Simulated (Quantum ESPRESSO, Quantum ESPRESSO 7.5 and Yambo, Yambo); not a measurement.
**MoS2 (2H monolayer): G0W0 with Yambo, start to end**

Aim: the G0W0 gap of MoS2 (2H monolayer) on PBE, step by step.

Calculated with Quantum ESPRESSO 7.5 and Yambo 5.3.0; PBE and many-body steps on it, plane waves.

**The experiments to reproduce.**

- Gap 2.5 eV: fundamental (single-particle) direct gap, lower bound from photocurrent onset; photocurrent spectroscopy; 77 K; monolayer (suspended monolayer device) (“Probing excitonic states in suspended two-dimensional semiconductors by photocurrent spectroscopy”, 2014, pmc:4198869).

- Gap 2.3 eV: quasiparticle (electronic) gap from STS, on graphene; scanning tunnelling spectroscopy; 77 K; monolayer on graphene (“Slow cooling and efficient extraction of C-exciton hot carriers in MoS2 monolayer”, 2017, pmc:5227064).

- Gap 1.85 eV: direct optical gap from PL peak; photoluminescence, 532 nm; 300 K; monolayer (APCVD monolayer on SiO2/Si) on SiO2/Si (“Fabrication and Characterization of MoS2/h-BN and WS2/h-BN Heterostructures”, 2020, pmc:7765550).

- Gap 2.33 eV: quasiparticle gap onset from absorbance critical point analysis; optical absorbance, critical point analysis; 300 K; monolayer (exfoliated monolayer on hBN) on hBN (“Impact of intrinsic and extrinsic imperfections on the electronic and optical properties of MoS2”, 2019, arxiv:1905.01242).

- Gap 1.86 eV: optical gap, neutral A exciton from PL fit; photoluminescence, 488 nm excitation, Lorentzian fit; 300 K; monolayer (exfoliated monolayer, alone and on PbI2 flakes) (“Band Structure Engineering of Interfacial Semiconductors Based on Atomically Thin Lead Iodide Crystals”, 2018, arxiv:1810.08927).

This is a selection; 32 further reports are not listed.

This is a report of a sequence of runs, with most program output left out.

## Step 1: The starting structure

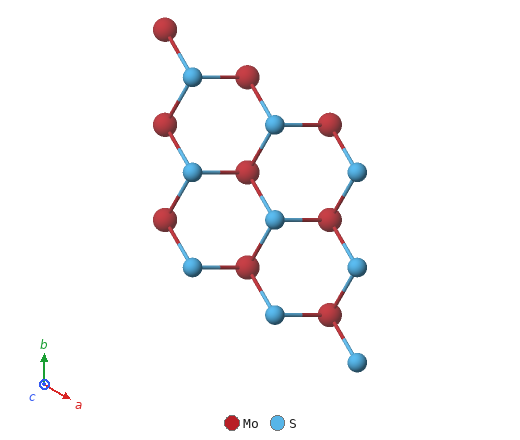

The starting structure, seen from above (molybdenum red, sulfur blue). 3×3×1 cells are drawn.

The cell holds 3 atoms: 1 Mo and 2 S. Its edges and angles: a = 3.185 Å, b = 3.185 Å, c = 16.000 Å, α = 90.0°, β = 90.0°, γ = 120.0°. Vacuum lies along c.

The structure was relaxed with PBE. The runs that relaxed it are not among those shown.

## Step 2: Ground state

This step: Quantum ESPRESSO 7.5; DFT, PBE, plane waves, norm-conserving pseudopotentials.

The ground-state density comes first.

pw.in reads:

```
&control
  calculation = 'scf'
  prefix = 'x'
  outdir = 'o'
  pseudo_dir = 'pseudo'
/
&system
  ibrav = 0
  nat = 3
  ntyp = 2
  ecutwfc = 72.0
  nbnd = 18
  force_symmorphic = .true.
/
&electrons
  conv_thr = 1e-10
  electron_maxstep = 80
  mixing_beta = 0.5
/
ATOMIC_SPECIES
  Mo 95.95 Mo.upf
  S 32.06 S.upf
CELL_PARAMETERS angstrom
  3.1851871491 0.0000000002 0.0000000000
  -1.5925935747 2.7584529868 0.0000000000
  0.0000000000 0.0000000000 16.0000000000
ATOMIC_POSITIONS crystal
  Mo 0.3333333333 0.6666666667 0.5000000000
  S 0.6666666667 0.3333333333 0.5976878827
  S 0.6666666667 0.3333333333 0.4023121173
K_POINTS automatic
  12 12 1 0 0 0
```

Command:

```sh
$ OMP_NUM_THREADS=1 mpirun -n 8 pw.x -nk 8 -in pw.in > pw.out
```

Wall time 13 s (8 MPI ranks of AMD EPYC 7R43, shared host); peak memory 0.99 GiB.

Numbers from this step:

- total energy: -2515.6882 eV
- gap: 1.657 eV
- k of the valence top: 0, 0, 0
- k of the conduction bottom: 0.3333, 0.3333, 0
- least direct gap: 1.676 eV

The gap is indirect, with the least direct gap 0.018 eV higher.

## Step 3: Bands along the symmetry lines

Levels along a band path, at the cheap level, show where the edges lie and whether the meshes to come will hold them.

pw.in reads:

```
&control
  calculation = 'bands'
  prefix = 'x'
  outdir = 'o'
  pseudo_dir = 'pseudo'
/
&system
  ibrav = 0
  nat = 3
  ntyp = 2
  ecutwfc = 72.0
  nbnd = 19
  force_symmorphic = .true.
/
&electrons
  conv_thr = 1e-9
  electron_maxstep = 80
  diago_full_acc = .true.
  diago_thr_init = 5e-6
/
ATOMIC_SPECIES
  Mo 95.95 Mo.upf
  S 32.06 S.upf
CELL_PARAMETERS angstrom
  3.1851871491 0.0000000002 0.0000000000
  -1.5925935747 2.7584529868 0.0000000000
  0.0000000000 0.0000000000 16.0000000000
ATOMIC_POSITIONS crystal
  Mo 0.3333333333 0.6666666667 0.5000000000
  S 0.6666666667 0.3333333333 0.5976878827
  S 0.6666666667 0.3333333333 0.4023121173
K_POINTS crystal
  25
  0.00000000 0.00000000 0.00000000 1
  0.06250000 0.00000000 0.00000000 1
  0.12500000 0.00000000 0.00000000 1
  0.18750000 0.00000000 0.00000000 1
  0.25000000 0.00000000 0.00000000 1
  0.31250000 0.00000000 0.00000000 1
  0.37500000 0.00000000 0.00000000 1
  0.43750000 0.00000000 0.00000000 1
  0.50000000 0.00000000 0.00000000 1
  0.47916667 0.04166667 0.00000000 1
  0.45833333 0.08333333 0.00000000 1
  0.43750000 0.12500000 0.00000000 1
  0.41666666 0.16666666 0.00000000 1
  0.39583333 0.20833333 0.00000000 1
  0.37500000 0.25000000 0.00000000 1
  0.35416666 0.29166666 0.00000000 1
  0.33333333 0.33333333 0.00000000 1
  0.29166666 0.29166666 0.00000000 1
  0.25000000 0.25000000 0.00000000 1
  0.20833333 0.20833333 0.00000000 1
  0.16666666 0.16666666 0.00000000 1
  0.12500000 0.12500000 0.00000000 1
  0.08333333 0.08333333 0.00000000 1
  0.04166667 0.04166667 0.00000000 1
  0.00000000 0.00000000 0.00000000 1
```

Elapsed: 6.8 s, on 8 MPI ranks; peak memory 0.77 GiB; 50 s of CPU time.

Numbers from this step:

```
gap                        : 1.657 eV
k of the valence top       : 0, 0, 0
k of the conduction bottom : 0.3333, 0.3333, 0
least direct gap           : 1.676 eV
```

The gap is 1.657 eV, as in the run before at this level.

The electronic bands at the labelled points (eV, zero at the top of the highest filled band):

```csv
point,band 10,band 11,band 12,band 13,band 14,band 15,band 16,band 17
Γ,-1.76,-1.50,-1.50,0.00,2.75,2.75,3.00,3.00
M,-3.16,-1.86,-0.98,-0.63,2.23,2.74,3.86,4.29
K,-3.55,-2.86,-2.15,-0.02,1.66,3.06,3.53,4.84
Γ,-1.76,-1.50,-1.50,0.00,2.75,2.75,3.00,3.00
```

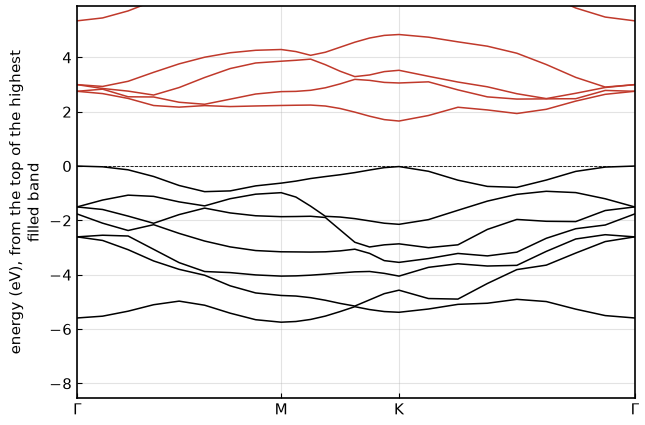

Electronic bands along the path; lines of filled and empty bands in two colours.

## Step 4: Empty states on the mesh, 6×6×1 mesh, 79 bands

The sums over transitions need many empty states on a uniform mesh; this step solves for them.

pw.in reads:

```
&control
  calculation = 'nscf'
  prefix = 'x'
  outdir = 'o'
  pseudo_dir = 'pseudo'
/
&system
  ibrav = 0
  nat = 3
  ntyp = 2
  ecutwfc = 72.0
  nbnd = 79
  force_symmorphic = .true.
/
&electrons
  conv_thr = 1e-9
  electron_maxstep = 80
  diago_full_acc = .true.
  diago_thr_init = 5e-6
/
ATOMIC_SPECIES
  Mo 95.95 Mo.upf
  S 32.06 S.upf
CELL_PARAMETERS angstrom
  3.1851871491 0.0000000002 0.0000000000
  -1.5925935747 2.7584529868 0.0000000000
  0.0000000000 0.0000000000 16.0000000000
ATOMIC_POSITIONS crystal
  Mo 0.3333333333 0.6666666667 0.5000000000
  S 0.6666666667 0.3333333333 0.5976878827
  S 0.6666666667 0.3333333333 0.4023121173
K_POINTS automatic
  6 6 1 0 0 0
```

Command:

```sh
$ OMP_NUM_THREADS=1 mpirun -n 8 pw.x -nk 4 -in pw.in > pw.out
```

Run time: 11 s. Hardware: 8 MPI ranks; peak memory 0.76 GiB.

This step gave:

```yaml
gap: 1.657 eV
k_of_the_valence_top: 0, 0, 0
k_of_the_conduction_bottom: 0.3333, 0.3333, 0
least_direct_gap: 1.676 eV
k_points_computed: 7
lowest_point_of_the_top_converged_band_above_the_valence_top: 32.21 eV
```

On this mesh the gap is 1.657 eV.

## Step 5: Conversion and set-up

This step: Yambo 5.3.0; conversion and set-up on PBE, plane waves, norm-conserving pseudopotentials.

The states are converted to the many-body program's format and the q mesh is built.

Command:

```sh
$ (cd o/x.save; p2y > p2y.log; mv SAVE ../..); yambo > setup.log
```

## Step 6: Screening and self-energy, 6×6×1 mesh, 79 bands, screening to 108.8 eV

Now the one-shot GW correction: screening in the RPA, then the self-energy of the levels asked for.

This step: G0W0 on PBE, plane waves, norm-conserving pseudopotentials.

gw1.in reads:

```
HF_and_locXC
gw0
dyson
ppa
em1d
rim_cut
rim_w
RandQpts= 3000000
RandGvec= 100 RL
CUTGeo= "slab z"
RandGvecW= 9 RL
EXXRLvcs= 72 Ry
VXCRLvcs= 288 Ry
Chimod= "HARTREE"
% BndsRnXp
 1 | 79 |
%
NGsBlkXp= 8 Ry
% LongDrXp
 1 | 1 | 0 |
%
% GbndRnge
 1 | 79 |
%
DysSolver= "n"
ExtendOut
PPAPntXp= 27.21138 eV
% QPkrange
 1 | 1 | 12 | 15 |
 7 | 7 | 12 | 15 |
%
```

Command:

```sh
$ OMP_NUM_THREADS=2 mpirun -n 4 yambo -F gw1.in -J gw1 -C gw1 > gw1.log
```

This step gave:

* G0W0 gap on the points computed: 2.603 eV
* starting gap on the mesh: 1.657 eV
* k of the valence top: 0.3333, 0.3333, 0
* k of the conduction bottom: 0.3333, 0.3333, 0
* least direct G0W0 gap on the computed points: 2.603 eV
* Z at the valence top: 0.7385
* Z at the conduction bottom: 0.7343

The gap on the mesh goes from 1.66 eV to 2.60 eV, a correction of +0.95 eV.

Limits: finite bands, cutoff and mesh; no spin-orbit coupling. v1 is the top filled band, c1 the lowest empty one. Levels before and after the correction, in eV, zero at the valence-band top of each column:

```csv
,conduction bottom,valence top
Kohn-Sham,1.66,0.00
G0W0,2.60,0.00
```

```csv
,level,energy (eV)
Kohn-Sham,(0.333 0.333 0) v2,-2.145
Kohn-Sham,(0.333 0.333 0) v1,-0.018
Kohn-Sham,(0.333 0.333 0) c1,1.657
Kohn-Sham,(0.333 0.333 0) c2,3.058
G0W0,(0.333 0.333 0) v2,-2.668
G0W0,(0.333 0.333 0) v1,0.000
G0W0,(0.333 0.333 0) c1,2.603
G0W0,(0.333 0.333 0) c2,3.922
```

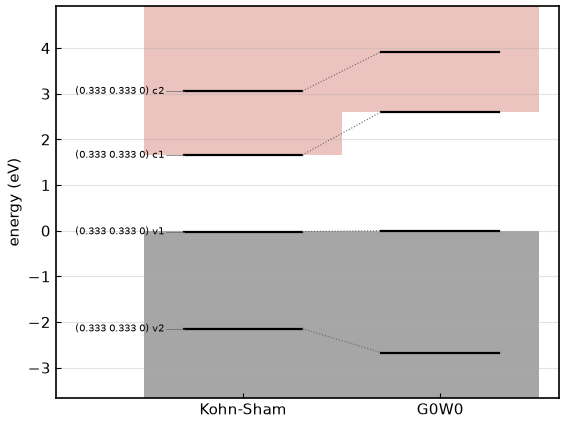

Levels before and after the correction. Shaded: valence and conduction bands.

## Step 7: Where the time went

Times are wall times on the hardware named with each run, good to a factor of about two.

```csv
step,time,memory (GiB)
ground state,13 s,0.99
bands along the symmetry lines,6.8 s,0.77
empty states on the mesh,11 s,0.76
```

## Step 8: What came out

```
PBE gap              : 1.66 eV, indirect (only 18 meV under the direct gap)
G0W0 gap on the mesh : 2.60 eV
GW settings          : 6×6×1 mesh, 79 bands, screening to 108.8 eV, Godby-Needs plasmon pole
known limits         : not at the basis limit; no spin-orbit coupling
```

In words: G0W0 moves the gap on the mesh from 1.66 eV to 2.60 eV (+0.95 eV), with Z of 0.74 and 0.73 at the edges. Only 2 of the mesh's irreducible points were corrected, so a valley elsewhere could overtake. The dearest step here is «screening and self-energy». Against experiment, by G0W0@PBE: the direct gap of 2.60 eV lies +0.10 eV from the measured 2.5 eV (electronic, 77 K, lower bound, suspended, 2014); the gap of 2.60 eV lies +0.30 eV from the measured 2.3 eV (electronic, 77 K, on graphene, 2017); the direct gap of 2.60 eV lies +0.75 eV from the measured 1.85 eV (exciton, 300 K, on SiO2/Si, 2020); the gap of 2.60 eV lies +0.27 eV from the measured 2.33 eV (electronic, 300 K, on hBN, 2019); the direct gap of 2.60 eV lies +0.74 eV from the measured 1.86 eV (exciton, 300 K, 2018). An exciton line or allowed optical edge lies below the quasiparticle gap by the binding energy; a forbidden edge can push the onset above it. The computed sheet is free-standing; a substrate or cover screens it further and lowers both gap and binding, while the exciton line moves little. The calculation has static nuclei and no excitons; a measured gap holds zero-point and thermal motion, which mostly lowers it. Bands and cutoff are finite, so the gap is not at the basis limit. The miss can reach some tenths of an eV and take either sign; the mesh is an error of its own. In the G0W0 run levels were corrected at 2 k points alone, so a gap called «on the mesh» is the least over those, and an edge elsewhere would be missed. The many-body steps are scalar-relativistic: spin-orbit coupling is not in them.

[Paths, hosts, dates, memory and timing lines, banners, echoed tables and standing remarks are left out of the program output.]

[Logs are printed without paths, hosts, clocks, repeated set-up lines and the standing remarks that a program may print on its own settings, such as how far it seeks lower states.]

[Runs of the session that timed out or met a known fault of the program may be left out.]

[Hosts, paths, dates, database ids (printed as entryN), source tags and the programs' standing remarks are cut or masked in the printed files.]
